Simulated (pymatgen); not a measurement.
# Neutron powder lines of LaCo₂P₂

LaCo₂P₂, tetragonal, space group I4/mmm (No. 139); a = 3.800 Å and c = 11.014 Å (computed by DFT). What is shown is a simulation from the crystal structure: neutrons of 1.909 Å, from 0° to 120°, kinematic theory, the atoms at rest. Lines under 1 % of the strongest are left out.

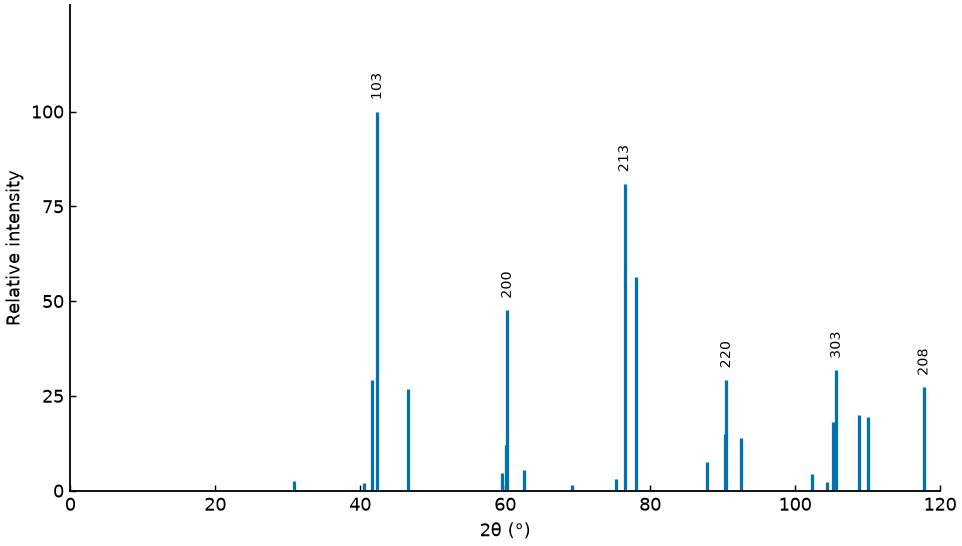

The highest line, (103), stands at 2θ = 42.38° (d = 2.640 Å). The next strongest, (213) at 76.47°, reaches 81 % of it. The lines (006) and (008) are orders of reflection by the same planes, stacked along the long c axis. Towards low angles the pattern ends with (101) at 30.82°, from planes 3.592 Å apart.

The run (pymatgen, neutron powder pattern, LaCo2P2) took 1.3 s on 1 thread of Arm Neoverse V2, shared host.
